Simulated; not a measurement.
# GaH3+ (quartet): correlated methods under varied settings

Aim: run GaH3+ (quartet) at one geometry under a spread of methods and options, and see what each costs and gives.

Method: the settings change from run to run; program: unnamed code, Gaussian basis.

16 further runs of the same task are left out: 6 for a known fault of the program, 4 that didn't finish, 6 set aside as unsound or not needed.

## Step 1: The geometry

The geometry is a PBE0/def2-TZVP stationary point (not a proven minimum) of the parent state, kept for this charge and spin. No spin-orbit coupling is included. The filled d shell of Ga may be among the frozen orbitals whatever the setting's name suggests; the logs give the count.

4 atoms, charge 1, spin multiplicity 4.

Atoms are counted from 1 here; the program's logs count them from 0.

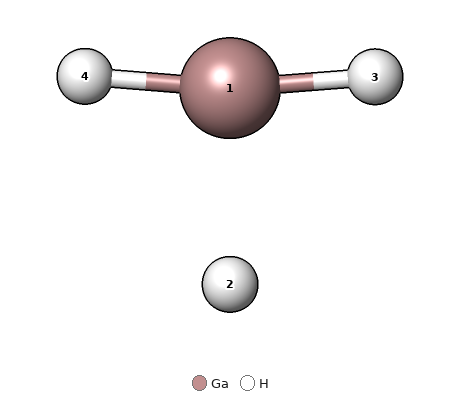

The geometry (gallium pink, hydrogen white); atoms are numbered from 1 in the order of the file.

## Step 2: HF/def2-SVP

in.yaml

```yaml
crystal:
  periodic: [false, false, false]
  atoms:
    - {symbol: Ga, position_ang: [0.000000, 0.025333, 0.000000]}
    - {symbol: H, position_ang: [0.000000, -2.047258, 0.000000]}
    - {symbol: H, position_ang: [0.000000, 0.147438, -1.527170]}
    - {symbol: H, position_ang: [0.000000, 0.147438, 1.527170]}
basis:
  gaussian: {orbitals: def2-SVP}
total_charge: 1
magnetization: {spin_polarized: true, initial_magnetization: 3}
hamiltonian: {xc: hf}
output: {orbitals: {seedname: orbitals}}
```

Started as:

```
$ dft run in.yaml --threads 1 --pin off --events-out ev --progress --plain --max-ram 2393MiB
```

The log of the run:

```text
Functional definition: HF
  name "HF"
  cite "Fock, Z. Phys. 61, 126 (1930) doi:10.1007/BF01340294"
  parent pbe
  exchange = exact_x
  correlation = 0
476 factors; integrals over basis functions are off by at most 1.5e-3 eV
mean field evaluation 1: about -52357.9724 eV, gradient 7.3e0 eV
mean field evaluation 2: about -52357.9741 eV, gradient 7.3e0 eV
mean field evaluation 4: about -52358.7529 eV, gradient 1.4e0 eV
mean field evaluation 8: about -52358.7749 eV, gradient 7.1e-4 eV
mean field evaluation 16: about -52358.7815 eV, gradient 2.2e-2 eV
mean field evaluation 32: about -52357.9724 eV, gradient 7.3e0 eV
mean field evaluation 64: about -52358.6958 eV, gradient 5.2e-1 eV
mean field evaluation 96: about -52358.3177 eV, gradient 2.6e0 eV
mean field evaluation 128: about -52358.7749 eV, gradient 1.0e-3 eV
mean field -52358.78171636 eV, -1924.1497380194 hartree, gradient 4.3e-6 eV, S^2 3.819202; 5 other end points of the search recorded, 0 dependent functions left out
reference -52358.78171636 eV, -1924.1497380194 hartree; 18, 15 occupied and 29, 32 virtual orbitals, 476 factors
Total energy: -52358.78171636 eV, -1924.1497380194 hartree
```

Wall time 1.1 s (1 thread of Arm Neoverse V2, shared host).

From the report: ⟨S²⟩ of the determinant 3.819 (pure quartet: 3.75).

## Step 3: NEVPT4(SD)(5,6)/def2-mTZVP

in.yaml, as its differences from that of step 2:

```diff
@@ -8,6 +8,6 @@
 basis:
-  gaussian: {orbitals: def2-SVP}
+  gaussian: {orbitals: def2-mTZVP}
 total_charge: 1
-magnetization: {spin_polarized: true, initial_magnetization: 3}
-hamiltonian: {xc: hf}
-output: {orbitals: {seedname: orbitals}}
+magnetization: {spin_polarized: false, initial_magnetization: 3}
+correlation: {method: fic_nevpt4_sd, electrons: outside_noble_gas, active_space: {window: {electrons: 5, orbitals: 6}}}
+accuracy: high
```

The command is unchanged.

The log of the run:

```text
Functional definition: HF
  name "HF"
  cite "Fock, Z. Phys. 61, 126 (1930) doi:10.1007/BF01340294"
  parent pbe
  exchange = exact_x
  correlation = 0
801 factors; integrals over basis functions are off by at most 4.7e-9 eV
mean field evaluation 1: about -52364.0926 eV, gradient 8.1e0 eV
mean field evaluation 2: about -52364.2158 eV, gradient 8.4e0 eV
mean field evaluation 4: about -52365.0335 eV, gradient 1.2e0 eV
mean field evaluation 8: about -52365.0459 eV, gradient 1.2e-1 eV
mean field evaluation 16: about -52365.0460 eV, gradient 2.1e-4 eV
mean field evaluation 32: about -52365.1193 eV, gradient 9.5e-1 eV
mean field evaluation 64: about -52364.7331 eV, gradient 2.8e-1 eV
mean field evaluation 96: about -52365.0899 eV, gradient 9.6e-1 eV
mean field -52365.14617169 eV, -1924.3836274386 hartree, gradient 1.9e-8 eV, S^2 3.750000; 8 other end points of the search recorded, 0 dependent functions left out
reference -52365.04603059 eV, -1924.3799473211 hartree; 18, 15 occupied and 27, 30 virtual orbitals, 801 factors
state -52366.24448957 eV, -1924.4239898762 hartree
state -52366.24448957 eV, -1924.4239898762 hartree; corrected -52366.97471035 eV, -1924.4508249949 hartree
Total energy: -52366.97471035 eV, -1924.4508249949 hartree
```

Run time: 5 s. Hardware: 1 thread of Arm Neoverse V2, shared host.

From the report: 23 determinants; active occupations 1.92, 1.01, 1.00, 0.99, 0.07, 0.01.

## Step 4: BCCD(T) on UHF/6-31G

in.yaml

```yaml
crystal:
  periodic: [false, false, false]
  atoms:
    - {symbol: Ga, position_ang: [0.000000, 0.025333, 0.000000]}
    - {symbol: H, position_ang: [0.000000, -2.047258, 0.000000]}
    - {symbol: H, position_ang: [0.000000, 0.147438, -1.527170]}
    - {symbol: H, position_ang: [0.000000, 0.147438, 1.527170]}
basis:
  gaussian: {orbitals: 6-31G}
total_charge: 1
magnetization: {spin_polarized: true, initial_magnetization: 3}
correlation: {method: bccd_t, electrons: valence, diis_vectors: 1}
output: {forces: true}
```

Same command.

The log of the run:

```text
Functional definition: HF
  name "HF"
  cite "Fock, Z. Phys. 61, 126 (1930) doi:10.1007/BF01340294"
  parent pbe
  exchange = exact_x
  correlation = 0
349 factors; integrals over basis functions are off by at most 6.5e-4 eV
mean field evaluation 1: about -52355.5328 eV, gradient 6.8e0 eV
mean field evaluation 2: about -52355.5740 eV, gradient 6.8e0 eV
mean field evaluation 4: about -52356.2316 eV, gradient 1.0e0 eV
mean field evaluation 8: about -52356.2473 eV, gradient 3.4e-4 eV
mean field evaluation 16: about -52356.2439 eV, gradient 4.3e-1 eV
mean field evaluation 32: about -52356.2478 eV, gradient 3.3e-8 eV
mean field evaluation 64: about -52356.2473 eV, gradient 2.9e-3 eV
mean field evaluation 96: about -52356.2443 eV, gradient 9.5e-2 eV
mean field evaluation 128: about -52355.9498 eV, gradient 7.5e-2 eV
mean field evaluation 160: about -52355.9500 eV, gradient 6.3e-4 eV
mean field evaluation 192: about -52353.5270 eV, gradient 8.6e-3 eV
mean field evaluation 224: about -52354.2599 eV, gradient 8.4e-2 eV
mean field evaluation 256: about -52355.9497 eV, gradient 4.8e-2 eV
mean field evaluation 288: about -52353.5270 eV, gradient 5.4e-3 eV
mean field evaluation 320: about -52354.2598 eV, gradient 2.0e-2 eV
mean field -52356.24777151 eV, -1924.0566172637 hartree, gradient 7.2e-8 eV, S^2 3.803433; 13 other end points of the search recorded, 0 dependent functions left out
determinant -52356.24777151 eV, -1924.0566172637 hartree, with singles and doubles -52361.56071030 eV, -1924.2518641629 hartree
determinant -52356.24730613 eV, -1924.0566001614 hartree, with singles and doubles -52361.57700833 eV, -1924.2524631043 hartree
determinant -52355.94995826 eV, -1924.0456728285 hartree, with singles and doubles -52361.14801041 eV, -1924.2366977218 hartree
determinant -52354.25976370 eV, -1923.9835593243 hartree, with singles and doubles -52359.61430622 eV, -1924.1803351322 hartree
determinant -52353.52697224 eV, -1923.9566297347 hartree, with singles and doubles -52359.26087845 eV, -1924.1673469014 hartree
determinant -52356.24777151 eV, -1924.0566172637 hartree, with singles and doubles -52361.57743879 eV, -1924.2524789236 hartree
determinant -52356.24730613 eV, -1924.0566001614 hartree, with singles and doubles -52361.57829076 eV, -1924.2525102329 hartree
determinant -52355.94995826 eV, -1924.0456728285 hartree, with singles and doubles -52361.15205353 eV, -1924.2368463036 hartree
9 core orbitals not correlated: weight in the atoms' cores, before any rotation towards them, 1.000 or more for the frozen orbitals, at most 0.000 for the correlated occupied ones
reference -52356.24730613 eV, -1924.0566001614 hartree; 9, 6 occupied and 17, 20 virtual orbitals, 349 factors
second order -5.28910393 eV of doubles, -0.00000000 eV of singles
cycle   1  -5.32532574 eV  change    5.7e-3 eV  update   5.5e-3
cycle   2  -5.31992082 eV  change    5.4e-3 eV  update   2.0e-3
cycle   3  -5.32105525 eV  change   -1.1e-3 eV  update   1.0e-3
cycle   4  -5.31970814 eV  change    1.3e-3 eV  update   5.6e-4
cycle   5  -5.32042373 eV  change   -7.2e-4 eV  update   3.1e-4
cycle   6  -5.32004313 eV  change    3.8e-4 eV  update   1.9e-4
cycle   7  -5.32032906 eV  change   -2.9e-4 eV  update   1.2e-4
cycle   8  -5.32020854 eV  change    1.2e-4 eV  update   7.4e-5
cycle   9  -5.32033272 eV  change   -1.2e-4 eV  update   4.5e-5
cycle  10  -5.32028105 eV  change    5.2e-5 eV  update   2.7e-5
cycle  11  -5.32032548 eV  change   -4.4e-5 eV  update   1.7e-5
cycle  12  -5.32030792 eV  change    1.8e-5 eV  update   1.1e-5
cycle  13  -5.32032563 eV  change   -1.8e-5 eV  update   7.1e-6
cycle  14  -5.32031780 eV  change    7.8e-6 eV  update   4.4e-6
cycle  15  -5.32032475 eV  change   -7.0e-6 eV  update   2.7e-6
cycle  16  -5.32032171 eV  change    3.0e-6 eV  update   1.7e-6
perturbative correction -0.08273312 eV, -0.0030403860 hartree
the calculation of the forces begins
mean field evaluation 352: about -52356.2473 eV, gradient 6.3e-6 eV
Total energy: -52361.65036097 eV, -1924.2551587642 hartree
Atom 0 at     0.000000     0.025333     0.000000 Å, force    -0.000000    -0.779562    -0.000000 eV/Å
Atom 1 at     0.000000    -2.047258     0.000000 Å, force    -0.000000     0.009565     0.000000 eV/Å
Atom 2 at     0.000000     0.147438    -1.527170 Å, force     0.000000     0.384998    -1.890536 eV/Å
Atom 3 at     0.000000     0.147438     1.527170 Å, force     0.000000     0.384998     1.890536 eV/Å
Dipole moment:     0.000000    -0.109379     0.000000 e Å
```

It took 4.1 s on 1 thread of Arm Neoverse V2, shared host.

From the report: ⟨S²⟩ of the determinant 3.795 (pure quartet: 3.75); correlation -5.4031 eV; largest double amplitude 0.15.

## Step 5: BCCD(T) on UHF/def2-mTZVP

in.yaml, as its differences from that of step 4:

```diff
@@ -8,6 +8,6 @@
 basis:
-  gaussian: {orbitals: 6-31G}
+  gaussian: {orbitals: def2-mTZVP, point_charges: [{charge: -0.50, position_ang: [3.807, -0.610, 0.912]}]}
 total_charge: 1
 magnetization: {spin_polarized: true, initial_magnetization: 3}
-correlation: {method: bccd_t, electrons: valence, diis_vectors: 1}
-output: {forces: true}
+correlation: {method: bccd_t, electrons: outside_noble_gas}
+scf: {lower_state_search: light}
```

The command is unchanged.

The log of the run:

```text
Functional definition: HF
  name "HF"
  cite "Fock, Z. Phys. 61, 126 (1930) doi:10.1007/BF01340294"
  parent pbe
  exchange = exact_x
  correlation = 0
440 factors; integrals over basis functions are off by at most 6.9e-4 eV
mean field evaluation 1: about -52366.2453 eV, gradient 7.7e0 eV
mean field evaluation 2: about -52366.2464 eV, gradient 7.7e0 eV
mean field evaluation 4: about -52367.1954 eV, gradient 1.9e0 eV
mean field evaluation 8: about -52367.2742 eV, gradient 1.9e-1 eV
mean field evaluation 16: about -52366.2453 eV, gradient 7.7e0 eV
mean field evaluation 32: about -52367.2847 eV, gradient 7.1e-4 eV
mean field evaluation 64: about -52367.1160 eV, gradient 8.1e-1 eV
mean field evaluation 96: about -52366.9366 eV, gradient 1.5e-2 eV
mean field evaluation 128: about -52366.9373 eV, gradient 1.4e-1 eV
mean field evaluation 160: about -52366.9371 eV, gradient 1.3e-1 eV
mean field evaluation 192: about -52364.2643 eV, gradient 9.6e-2 eV
mean field -52367.28474654 eV, -1924.4622186148 hartree, gradient 1.4e-6 eV, S^2 3.849104; 9 other end points of the search recorded, 0 dependent functions left out
determinant -52367.28474654 eV, -1924.4622186148 hartree, with singles and doubles -52368.68464811 eV, -1924.5136640489 hartree
determinant -52365.25473412 eV, -1924.3876170346 hartree, with singles and doubles -52366.86203275 eV, -1924.4466841696 hartree
determinant -52364.26543392 eV, -1924.3512609227 hartree, with singles and doubles -52366.33518613 eV, -1924.4273229136 hartree
14 core orbitals not correlated: weight in the atoms' cores, before any rotation towards them, 0.992 or more for the frozen orbitals, at most 0.006 for the correlated occupied ones
reference -52367.28474654 eV, -1924.4622186148 hartree; 4, 1 occupied and 27, 30 virtual orbitals, 440 factors
second order -0.86100077 eV of doubles, -0.00000000 eV of singles
cycle   1  -1.43193336 eV  change   -1.0e-1 eV  update   2.7e-2
cycle   2  -1.42841668 eV  change    3.5e-3 eV  update   1.4e-2
cycle   3  -1.42872078 eV  change   -3.0e-4 eV  update   9.9e-3
cycle   4  -1.43197579 eV  change   -3.3e-3 eV  update   7.9e-3
cycle   5  -1.43842963 eV  change   -6.5e-3 eV  update   6.3e-3
cycle   6  -1.43975657 eV  change   -1.3e-3 eV  update   3.4e-3
cycle   7  -1.43291638 eV  change    6.8e-3 eV  update   1.9e-3
cycle   8  -1.43360799 eV  change   -6.9e-4 eV  update   6.3e-4
cycle   9  -1.43368717 eV  change   -7.9e-5 eV  update   4.0e-4
cycle  10  -1.43355802 eV  change    1.3e-4 eV  update   1.7e-4
cycle  11  -1.43359116 eV  change   -3.3e-5 eV  update   9.9e-5
cycle  12  -1.43362729 eV  change   -3.6e-5 eV  update   5.6e-5
cycle  13  -1.43365436 eV  change   -2.7e-5 eV  update   2.9e-5
cycle  14  -1.43362264 eV  change    3.2e-5 eV  update   1.6e-5
cycle  15  -1.43362571 eV  change   -3.1e-6 eV  update   6.6e-6
cycle  16  -1.43362593 eV  change   -2.2e-7 eV  update   2.9e-6
perturbative correction -0.03091048 eV, -0.0011359393 hartree
Total energy: -52368.74928295 eV, -1924.5160393352 hartree
```

Run time: 2.7 s. Hardware: 1 thread of Arm Neoverse V2, shared host.

From the report: ⟨S²⟩ of the determinant 3.849 (pure quartet: 3.75); correlation -1.4645 eV; largest double amplitude 0.13.

## Step 6: NEVPT2(3,6)/STO-3G

in.yaml

```yaml
crystal:
  periodic: [false, false, false]
  atoms:
    - {symbol: Ga, position_ang: [0.000000, 0.025333, 0.000000]}
    - {symbol: H, position_ang: [0.000000, -2.047258, 0.000000]}
    - {symbol: H, position_ang: [0.000000, 0.147438, -1.527170]}
    - {symbol: H, position_ang: [0.000000, 0.147438, 1.527170]}
basis:
  gaussian: {orbitals: STO-3G, point_charges: [{charge: -0.50, position_ang: [2.846, -0.855, 0.576]}]}
total_charge: 1
magnetization: {spin_polarized: false, initial_magnetization: 3}
correlation: {method: sc_nevpt2, electrons: outside_noble_gas, active_space: {window: {electrons: 3, orbitals: 6}}}
```

The command is unchanged.

The log of the run:

```text
Functional definition: HF
  name "HF"
  cite "Fock, Z. Phys. 61, 126 (1930) doi:10.1007/BF01340294"
  parent pbe
  exchange = exact_x
  correlation = 0
213 factors; integrals over basis functions are off by at most 5.3e-5 eV
mean field evaluation 1: about -51757.4822 eV, gradient 4.2e1 eV
mean field evaluation 2: about -51757.4819 eV, gradient 4.2e1 eV
mean field evaluation 4: about -51764.6486 eV, gradient 1.9e1 eV
mean field evaluation 8: about -51766.6848 eV, gradient 2.9e0 eV
mean field evaluation 16: about -51766.7231 eV, gradient 1.3e-2 eV
mean field evaluation 32: about -51766.8868 eV, gradient 3.5e-2 eV
mean field evaluation 64: about -51766.8301 eV, gradient 4.8e-2 eV
mean field evaluation 96: about -51766.4412 eV, gradient 2.5e0 eV
mean field evaluation 128: about -51766.7136 eV, gradient 1.0e0 eV
mean field evaluation 160: about -51766.8710 eV, gradient 6.1e-1 eV
mean field -51766.88800173 eV, -1902.3980452065 hartree, gradient 1.3e-6 eV, S^2 3.750000; 15 other end points of the search recorded, 0 dependent functions left out
reference -51766.88800173 eV, -1902.3980452065 hartree; 18, 15 occupied and 3, 6 virtual orbitals, 213 factors
state -51766.88802005 eV, -1902.3980458799 hartree
state -51766.88802005 eV, -1902.3980458799 hartree; corrected -51767.43778788 eV, -1902.4182494750 hartree
Total energy: -51767.43778788 eV, -1902.4182494750 hartree
```

Wall time 0.9 s (1 thread of Arm Neoverse V2, shared host).

From the report: 20 determinants; active occupations 1.00, 1.00, 1.00, 0.00, 0.00, 0.00.

## Step 7: BCCD(T)/def2-SVPD

in.yaml

```yaml
crystal:
  periodic: [false, false, false]
  atoms:
    - {symbol: Ga, position_ang: [0.000000, 0.025333, 0.000000]}
    - {symbol: H, position_ang: [0.000000, -2.047258, 0.000000]}
    - {symbol: H, position_ang: [0.000000, 0.147438, -1.527170]}
    - {symbol: H, position_ang: [0.000000, 0.147438, 1.527170]}
basis:
  gaussian: {orbitals: def2-SVPD}
total_charge: 1
magnetization: {spin_polarized: true, initial_magnetization: 3}
hamiltonian: {xc: {name: PBE}}
correlation: {method: bccd_t, electrons: outside_noble_gas}
accuracy: high
```

Same command.

The log of the run:

```text
Functional definition: PBE
  name "PBE"
  cite "Perdew, Burke & Ernzerhof, Phys. Rev. Lett. 77, 3865 (1996) doi:10.1103/PhysRevLett.77.3865"
  parent pbe
  parameter kappa = 0.804
  parameter beta = 0.06672455060314922
  exchange = pbe_x(kappa = kappa, mu = beta*pi^2/3)
  correlation = pbe_c(beta = beta)
1178 factors; integrals over basis functions are off by at most 4.4e-9 eV
mean field evaluation 1: about -52394.7341 eV, gradient 1.2e1 eV
mean field evaluation 2: about -52394.7320 eV, gradient 1.2e1 eV
mean field evaluation 4: about -52395.1048 eV, gradient 1.8e0 eV
mean field evaluation 8: about -52395.1172 eV, gradient 6.5e-3 eV
mean field evaluation 16: about -52395.1172 eV, gradient 5.9e-7 eV
mean field evaluation 32: about -52394.4840 eV, gradient 2.0e-8 eV
mean field -52395.11715319 eV, -1925.4850406939 hartree, gradient 8.7e-9 eV, S^2 3.757460; 4 other end points of the search recorded, 0 dependent functions left out
14 core orbitals not correlated: weight in the atoms' cores, before any rotation towards them, 0.993 or more for the frozen orbitals, at most 0.003 for the correlated occupied ones
reference -52358.22854703 eV, -1924.1294094215 hartree; 4, 1 occupied and 44, 47 virtual orbitals, 1178 factors
second order -1.44358989 eV of doubles, -0.16425903 eV of singles
cycle   1  -1.87714654 eV  change   -3.5e-1 eV  update   5.9e-2
cycle   2  -2.05870318 eV  change   -1.8e-1 eV  update   2.7e-2
cycle   3  -2.08215956 eV  change   -2.3e-2 eV  update   1.0e-2
cycle   4  -2.09020105 eV  change   -8.0e-3 eV  update   3.4e-3
cycle   5  -2.08996726 eV  change    2.3e-4 eV  update   1.3e-3
cycle   6  -2.09000963 eV  change   -4.2e-5 eV  update   5.0e-4
cycle   7  -2.09031183 eV  change   -3.0e-4 eV  update   1.8e-4
cycle   8  -2.09017628 eV  change    1.4e-4 eV  update   5.4e-5
cycle   9  -2.09019895 eV  change   -2.3e-5 eV  update   1.7e-5
cycle  10  -2.09019761 eV  change    1.3e-6 eV  update   6.8e-6
cycle  11  -2.09019804 eV  change   -4.3e-7 eV  update   2.9e-6
cycle  12  -2.09019699 eV  change    1.1e-6 eV  update   1.2e-6
cycle  13  -2.09019767 eV  change   -6.8e-7 eV  update   4.8e-7
cycle  14  -2.09019766 eV  change    7.8e-9 eV  update   1.5e-7
cycle  15  -2.09019742 eV  change    2.4e-7 eV  update   6.2e-8
cycle  16  -2.09019744 eV  change   -1.9e-8 eV  update   2.9e-8
cycle  17  -2.09019744 eV  change    2.1e-9 eV  update   1.6e-8
cycle  18  -2.09019759 eV  change   -1.5e-7 eV  update   7.5e-8
cycle  19  -2.09019763 eV  change   -4.2e-8 eV  update   3.8e-8
cycle  20  -2.09019768 eV  change   -5.0e-8 eV  update   1.9e-8
cycle  21  -2.09019769 eV  change   -8.1e-9 eV  update   7.8e-9
cycle  22  -2.09019769 eV  change   -1.4e-9 eV  update   2.4e-9
cycle  23  -2.09019769 eV  change  -6.9e-10 eV  update  9.3e-10
cycle  24  -2.09019769 eV  change   3.0e-10 eV  update  4.1e-10
perturbative correction -0.05193110 eV, -0.0019084328 hartree
WARN: these amplitudes may be one of several solutions (largest doubles amplitude 0.13, level shift 1.09 eV)
Total energy: -52360.37067583 eV, -1924.2081312026 hartree
```

It took 9.5 s on 1 thread of Arm Neoverse V2, shared host; peak memory 0.3 GiB.

From the report: ⟨S²⟩ of the determinant 3.757 (pure quartet: 3.75); correlation -2.1421 eV; largest double amplitude 0.13. The report flags that the cluster equations may have other roots.

## Step 8: NEVPT2(3,9)/def2-SVP

in.yaml

```yaml
crystal:
  periodic: [false, false, false]
  atoms:
    - {symbol: Ga, position_ang: [0.000000, 0.025333, 0.000000]}
    - {symbol: H, position_ang: [0.000000, -2.047258, 0.000000]}
    - {symbol: H, position_ang: [0.000000, 0.147438, -1.527170]}
    - {symbol: H, position_ang: [0.000000, 0.147438, 1.527170]}
basis:
  gaussian: {orbitals: def2-SVP, point_charges: [{charge: -1.00, position_ang: [3.460, 0.319, -0.712]}]}
total_charge: 1
magnetization: {spin_polarized: false, initial_magnetization: 3}
correlation: {method: sc_nevpt2, electrons: valence, active_space: {window: {electrons: 3, orbitals: 9}}}
output: {forces: true}
```

Launched as before.

The log of the run:

```text
Functional definition: HF
  name "HF"
  cite "Fock, Z. Phys. 61, 126 (1930) doi:10.1007/BF01340294"
  parent pbe
  exchange = exact_x
  correlation = 0
476 factors; integrals over basis functions are off by at most 1.5e-3 eV
mean field evaluation 1: about -52361.8475 eV, gradient 8.2e0 eV
mean field evaluation 2: about -52361.8492 eV, gradient 8.2e0 eV
mean field evaluation 4: about -52362.6297 eV, gradient 8.8e-1 eV
mean field evaluation 8: about -52362.6386 eV, gradient 6.3e-1 eV
mean field evaluation 16: about -52362.7952 eV, gradient 4.7e-4 eV
mean field -52362.79516642 eV, -1924.2972295885 hartree, gradient 2.1e-6 eV, S^2 3.750000; 3 other end points of the search recorded, 0 dependent functions left out
reference -52362.79516642 eV, -1924.2972295885 hartree; 18, 15 occupied and 29, 32 virtual orbitals, 476 factors
state -52362.88062075 eV, -1924.3003699774 hartree
state -52362.88062075 eV, -1924.3003699774 hartree; corrected -52367.95423467 eV, -1924.4868218497 hartree
WARN: 1 active orbitals are nearly empty or full. The corrections depend on them more than the energy does, and are more stable in an active space without them
the calculation of the forces begins
WARN: the results are in doubt because close orbitals or states may skew the forces
Total energy: -52367.95423467 eV, -1924.4868218497 hartree
Atom 0 at     0.000000     0.025333     0.000000 Å, force    -1.302272    -0.384647     1.905688 eV/Å
Atom 1 at     0.000000    -2.047258     0.000000 Å, force     0.114806     0.361746    -0.050112 eV/Å
Atom 2 at     0.000000     0.147438    -1.527170 Å, force     1.333916     0.108023    -2.990550 eV/Å
Atom 3 at     0.000000     0.147438     1.527170 Å, force     1.107964     0.003941     0.976571 eV/Å
Dipole moment:     0.598219    -0.208489    -0.280671 e Å
In doubt: close orbitals or states may skew the forces
```

Wall time 6.5 s (1 thread of Arm Neoverse V2, shared host).

From the report: 84 determinants; active occupations 1.00, 1.00, 1.00, 0.00, 0.00, 0.00, 0.00, 0.00, 0.00. The program marks this result as in doubt; its last lines say why.

[end of part 1 of 2]
